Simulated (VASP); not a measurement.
## NbP: energy above the fitted minimum against volume, fitted and tested on a withheld row

System: NbP, 2 Nb and 2 P in the cell, space group I4_1md. From the study “NbP: structure and properties in VASP”.

Method: Birch-Murnaghan fit, PBEsol; plane waves and PAW (VASP 6.6.1). Semilocal functionals usually underestimate gaps. Spin-orbit coupling is left out; it would split some degenerate bands. No search among competing phases was made, and a listed structure need not be the one stable at ambient conditions. All values are for a static lattice at zero temperature.

Results; the value marked ? is withheld:

```csv
volume (Å³/atom),energy above the fitted minimum (eV/atom)
14.598,0.04279
14.909,0.01894
15.219,0.00502
15.53,0.00005
15.84,0.00310
16.151,?
16.461,0.03022
```

Q: What energy above the fitted minimum should the row at volume = 16.151 Å³/atom hold? Fit a suitable law to the other rows.

**Law.** Energy against volume follows the Birch–Murnaghan form, which is a polynomial in the Eulerian strain: third order, a cubic in t = (V/15.53)^(−2/3) − 1. In symbols, E = c0 + c1 t + c2 t² + c3 t³, with energy above the fitted minimum in eV/atom.

**Fit.** Least squares on 6 rows gives c0 = 4.5197e-5, c1 = 0.0612767, c2 = 22.5291 and c3 = 2.60065.

```csv
volume (Å³/atom),t,computed,fit,computed − fit
14.598,0.042122,0.04279,0.042794,-0.000004
14.909,0.027579,0.01894,0.018926,0.000014
15.219,0.013577,0.00502,0.005037,-0.000017
15.53,0,0.00005,0.000045,0.000005
15.84,-0.01309,0.00310,0.003098,0.000002
16.461,-0.03807,0.03022,0.030221,-0.000001
```

The slope vanishes at t = -0.00136, so the minimum lies at V = 15.53 × (1 + t)^(−3/2) = 15.56 Å³/atom. There B = V d²E/dV² = (4/9)(1 + t)² (d²E/dt²) / V = 206 GPa.

**Prediction.** At volume = 16.151 Å³/atom, t = -0.0258, so the law predicts 0.013416 eV/atom. The computed value is 0.01339 eV/atom, 0.000026 below the prediction. The row lies between fitted rows, so this is an interpolation. The miss is 2.8 times the rms residual of the fit, 0.000009.

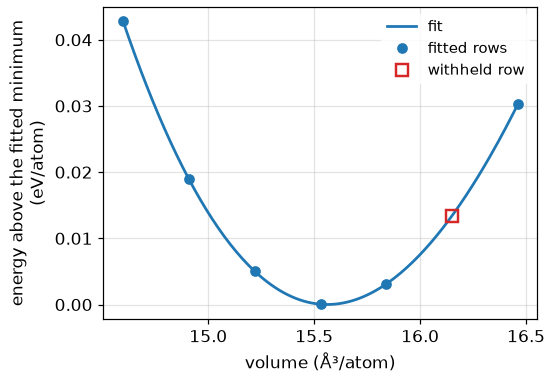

The rows, the fitted law and the withheld row.

Wall times in the study that this comes from, which may hold more runs than are used here (VASP, PBEsol, NbP, 4 atoms, cutoff 400 eV), all on 4 MPI ranks of AMD EPYC 9R45 (Zen 5), shared host:

| run | k-mesh | runs | wall time |
| --- | --- | --- | --- |
| cell relaxation | 9×9×9 | 2 | 27 s to 2.4 min each |
| SCF | 9×9×9 | 6 | 26 to 31 s each |
| SCF and bands | 9×9×9 | 1 | 79 s |
| SCF and DOS | 14×14×14 | 1 | 97 s |

[Lines on the potential files, build, host, timing and source positions are cut from VASP's logs without a mark.]

[Logs are printed without paths, hosts, clocks, repeated set-up lines and the standing remarks that a program may print on its own settings, such as how far it seeks lower states.]

[Hosts, paths, dates, database ids (printed as entryN), source tags and the programs' standing remarks are cut or masked in the printed files.]

[A measured line is paired with the nearest computed mode of its activity, which favours agreement.]

[In band tables of VASP the shares of atoms and orbitals are scaled to a sum of 1 inside the atoms' spheres.]
